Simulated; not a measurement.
## Run report: NaCl, single-point calculation

System: NaCl (2 atoms in the cell).
Method: DFT PBEsol, scalar-relativistic, plane waves, PAW, no spin polarisation.

The structure derives from an entry of the Crystallography Open Database. It belongs to a series of runs on one base structure; here: volume 17.427 Å³/atom. Figures and captions count atoms from 1; the log counts them from 0 in places.

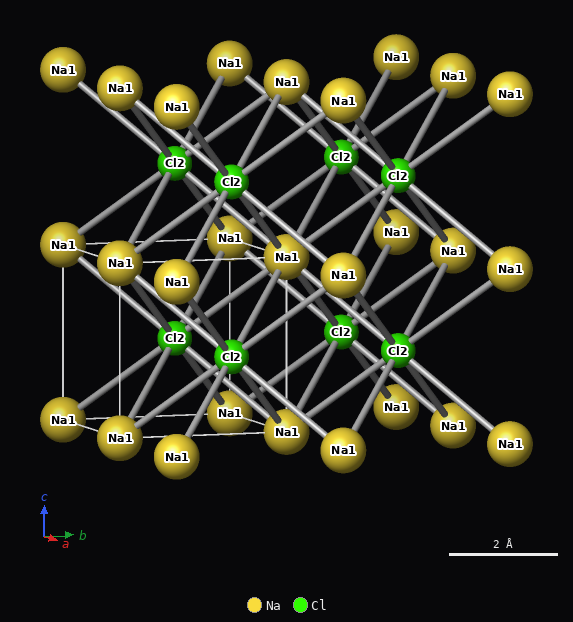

The structure (ball-and-stick view of the cell of the calculation, repeated 2 × 2 × 2, seen slightly off an axis; atoms are numbered from 1 in the order of the input).

### Results in brief

- outcome: converged
- space group (tolerance 0.01 Å): Pm-3m (221)
- electrons treated: 16
- free energy: −2539.9070 eV
- Fermi energy: 6.714 eV
- gap on the k-point mesh: 4.63 eV
- pressure: 6.75 GPa
- largest force (length of the vector): under 0.001 eV/Å
- hardware: 8 threads of Arm Neoverse V2, 24 GiB of memory available, shared host
- peak memory: 0.32 GiB

### Remarks

The cell is under a pressure of 6.8 GPa at this level, so it is not at its equilibrium volume.

### The input
```yaml
crystal:
  lattice:
    - [3.2665372379, 0.0, 0.0]
    - [0.0, 3.2665372379, 0.0]
    - [0.0, 0.0, 3.2665372379]
  atoms:
    - { symbol: Na, position: [0.0, 0.0, 0.0] }
    - { symbol: Cl, position: [0.5, 0.5, 0.5] }
basis:
  ecutwfc: 420
  ecutrho_ratio: 4
kpoints:
  mp_grid: { grid: [12, 12, 12] }
hamiltonian:
  xc: pbesol
scf:
  occupations: { method: gaussian, width: 0.05 }
output:
  forces: true
  stress: true
  eigenvalues: true
```

Launched with:
```bash
dft run input.yaml --threads 8 --pin off --max-ram 15360MiB --backend cpu --events-out ev --progress --plain --runs-dir out
```

### Log
```
Engine: dft, aarch64-unknown-linux-gnu
Pseudopotentials: kind: paw
Pseudopotential: Na, paw, valence charge 9, recommended cutoff 420 eV (normal), Na.paw
Pseudopotential: Cl, paw, valence charge 7, recommended cutoff 420 eV (normal), Cl.paw
Functional definition: PBEsol
  exchange = pbesol_x
  correlation = pbesol_c
Crystal: 2 atoms, lattice volume = 34.855 Å³
Basis set: ecut = 420 eV, 691 PW (Γ), exchange–correlation on 48×48×48 points (8 copies of the dense FFT grid, shifted against one another)
Bands: 12, of which v1, the nominal top of the filled ones, is band 8 counted from 1 (7 counted from 0)
Symmetry: 48 space group operations
Space group: Pm-3m (ITA 221), of the structure as read, at distance tolerance 3.3e-5 Å
k-points: 84 of 1728
Non-local potential: Na, projectors of the file, l = 0: 3, l = 1: 2, l = 2: 1
Non-local potential: Cl, projectors of the file, l = 0: 2, l = 1: 2, l = 2: 2
PAW form: soft (Blöchl's): semilocal exchange-correlation on the pseudo side does not see the compensation charge
PAW frozen core: Na, regenerated for the run's functional, and the local potential with it (the file was generated under x = pbe(κ = 0.804, μ = 0.2195149727645171), c = pbe(β = 0.06672455060314922))
PAW frozen core: Cl, regenerated for the run's functional, and the local potential with it (the file was generated under x = pbe(κ = 0.804, μ = 0.2195149727645171), c = pbe(β = 0.06672455060314922))
PAW one-centre angular grid: Na, 110 points (default); XC on 64 Gauss nodes
PAW one-centre angular grid: Cl, 110 points (default); XC on 64 Gauss nodes
Initial density: superposition of atomic densities (neutral atoms: chi_scale 0, normalization atom), corrected by the library's trained network
Initial wavefunctions: pseudopotential atomic-orbital guess
Functional: x = pbesol(κ = 0.804, μ = 0.12345679012345678), c = pbesol(β = 0.046)
SCF iter   1: F=—  HF=-2539.910272 eV  |F-HF|=—  |Δ(HF+E_count)|=         —  Δρ=3.95e-3  dr2=5.97e-3  ethr=1.77e-3  ⟨swp⟩=7.1  Hψ=6040  notcnv=0
preconditioner: auto → none  [insulator: Δε(μ)=4.560 eV  Ē_g=21.599 eV  σ=0.050 eV  W_gap=1.00  n_scr=6 (ndim 8)  ℏωp=23.5 eV  f_vac=0.000  D(μ)=0.00/eV (n_scr^D=0)  ε∞_Penn≈2.2]
SCF iter   2: F=—  HF=-2539.907191 eV  |F-HF|=—  |Δ(HF+E_count)|=   3.08e-3  Δρ=1.41e-3  dr2=7.04e-4  ethr=3.73e-5  ⟨swp⟩=2.6  Hψ=2231  notcnv=0
SCF iter   3: F=—  HF=-2539.907087 eV  |F-HF|=—  |Δ(HF+E_count)|=   1.04e-4  Δρ=4.73e-4  dr2=6.50e-5  ethr=4.40e-6  ⟨swp⟩=2.0  Hψ=1334  notcnv=0
SCF iter   4: F=—  HF=-2539.907054 eV  |F-HF|=—  |Δ(HF+E_count)|=   3.23e-5  Δρ=2.15e-4  dr2=2.21e-5  ethr=4.06e-7  ⟨swp⟩=2.0  Hψ=1344  notcnv=0
SCF iter   5: F=—  HF=-2539.907050 eV  |F-HF|=—  |Δ(HF+E_count)|=   4.92e-6  Δρ=1.14e-4  dr2=6.97e-6  ethr=1.38e-7  ⟨swp⟩=1.1  Hψ=1045  notcnv=0
SCF iter   6: F=—  HF=-2539.907047 eV  |F-HF|=—  |Δ(HF+E_count)|=   2.20e-6  Δρ=1.46e-5  dr2=1.07e-7  ethr=4.35e-8  ⟨swp⟩=2.0  Hψ=1280  notcnv=0
SCF iter   7: F=-2539.907047 eV  HF=-2539.907047 eV  |F-HF|=4.32e-10  |Δ(HF+E_count)|=   2.85e-8  Δρ=1.21e-6  dr2=7.38e-10  ethr=6.25e-10  ⟨swp⟩=4.5  Hψ=3552  notcnv=0
SCF 1 converged in 7 iterations: F = -2539.907047 eV  dr2 = 7.38e-10
  greatest PAW one-centre occupation: 0.999 electrons in one spin orbital (limit 2), on the Na atom at site 0 (counted from 0), in its partial waves of l = 0
SCF converged after 7 iterations
Free energy (F): -2539.907047 eV
Harris-Foulkes:  -2539.907047 eV  (|F-HF|=4.32e-10)
Internal energy: -2539.907047 eV  (E = F + TS)
E sigma→0 (E₀):  -2539.907047 eV
Fermi energy:    6.713882 eV
--- Per-component energies (eV) ---
  E_band       = -198.613808
  E_kinetic    = 284.936820
  E_local      = -1366.859980  (includes V_loc(G=0)·N_el)
  E_nonlocal   = 145.061901
  E_hartree    = 473.942928
  E_xc         = -146.119816
  E_vxc        = -173.376227  (∫ρ·V_xc dr)
  E_paw        = -895.304910  (= ΣΔE_a)
  E_vpaw       = -36.262247  (= ΣTr[D̂ρ^β])
  E_aug_tail   = 0.000080  (compensation charges beyond the density's cutoff)
  E_ewald      = -1035.697196
  E_core_change = 0.133126  (= ΣΔE_core)
  E_smearing   = -0.000000  (= −TS)
  E_closure    = -0.000000  (closes the sum)
  Σ components = -2539.907047   (vs F -2539.907047, Δ=0.00e0)
--- Forces (eV/Å), atoms counted from 1 ---
  atom   1  Na    -0.00000000     0.00000000     0.00000000
  atom   2  Cl     0.00000000     0.00000000     0.00000000
  max |Σ_I F_I| component: 1.42e-30 eV/Å
--- Stress (GPa, compression-positive) ---
        6.752267       0.000000       0.000000
        0.000000       6.752267       0.000000
        0.000000       0.000000       6.752267
  P = ⅓ Tr σ = 6.7523 GPa (67.523 kbar)
--- Band table (eV; the first three rows and the last of 84) ---
  k-point 0: bands = ["-45.3516", "-17.4114", "-17.4114", "-17.4114", "-9.8456", "3.6970", "3.6970", "3.6970", "9.0287", "12.3769", "12.3769", "20.4941"]
  k-point 1: bands = ["-45.3513", "-17.4180", "-17.4108", "-17.4108", "-9.8076", "3.3646", "3.7170", "3.7170", "9.2808", "12.4619", "12.6437", "19.8337"]
  k-point 2: bands = ["-45.3505", "-17.4361", "-17.4092", "-17.4092", "-9.7011", "2.5966", "3.7723", "3.7723", "9.8315", "12.7136", "13.3571", "18.7785"]
  k-point 83: bands = ["-45.3390", "-17.4669", "-17.4669", "-17.4669", "-8.3155", "1.7691", "1.7691", "1.7691", "11.2201", "11.2201", "11.2201", "17.7616"]
```

Run time: the PBEsol single point behind this (2 atoms in its input) took 0.37 s of wall time on 8 threads of Arm Neoverse V2. The machine was shared, and the program was a development build.
